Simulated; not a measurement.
# InSb: the cost of one run

Program: an electronic-structure code. Level of theory: DFT PBEsol, scalar-relativistic, plane waves, PAW. These are calculated values, not measurements.

2 further runs of the same task are left out: 2 set aside as unsound or not needed.

## (1) The structure to begin with

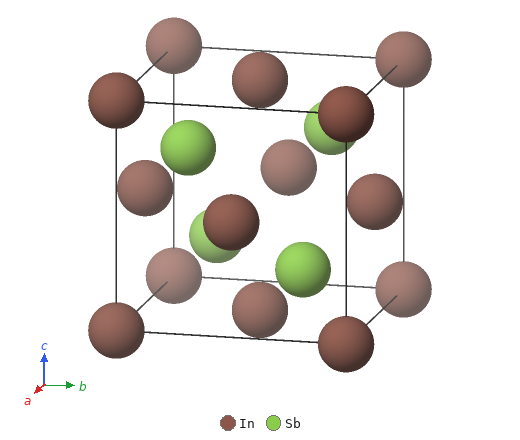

Start, viewed slightly off an axis; indium brown, antimony green. Atoms on the faces are drawn again on the opposite ones. The cell drawn here is the conventional one.

As a file:

```cif
data_structure
_symmetry_space_group_name_H-M 'P 1'
_symmetry_Int_Tables_number 1
_cell_length_a 4.6102
_cell_length_b 4.6102
_cell_length_c 4.6102
_cell_angle_alpha 60.000
_cell_angle_beta 60.000
_cell_angle_gamma 60.000
_cell_volume 69.29
loop_
_atom_site_label
_atom_site_type_symbol
_atom_site_fract_x
_atom_site_fract_y
_atom_site_fract_z
_atom_site_occupancy
In1 In 0.00000 0.00000 0.00000 1
Sb1 Sb 0.75000 0.75000 0.75000 1
```

This cell was relaxed beforehand with the same method: volume 34.64 Å³/atom, gap on the mesh none (metal).

## (2) The cell under 20 GPa

At a set pressure the run lowers the enthalpy E + PV, so the energy alone may rise along the way.

File input.yaml:

```yaml
crystal:
  lattice:
    - [0.0, 3.2599290597, 3.2599290597]
    - [3.2599290597, 0.0, 3.2599290597]
    - [3.2599290597, 3.2599290597, 0.0]
  atoms:
    - { symbol: In, position: [0.0, 0.0, 0.0] }
    - { symbol: Sb, position: [0.75, 0.75, 0.75] }
basis:
  ecutwfc: 420
kpoints:
  mp_grid: { grid: [12, 12, 12] }
hamiltonian:
  xc: pbesol
scf:
  occupations: { method: fermi_dirac, width: 0.15 }
output:
  forces: true
  stress: true
  eigenvalues: true
relax:
  adjacent_minimum: "off"
  f_tol: 0.001
  max_steps: 60
  cell: { stress_tol: 0.02, p_target: 20.0 }
```

On the command line:

```
dft run input.yaml --threads 1 --pin off --max-ram 3072MiB --backend cpu --events-out ev --progress --plain --runs-dir out
```

**Question.** How long does this run take on 1 thread of Intel Xeon Platinum 8375C at 2.90GHz (Ice Lake), shared host, and how much memory does it need?

About 91 s, with a peak of 0.48 GiB.
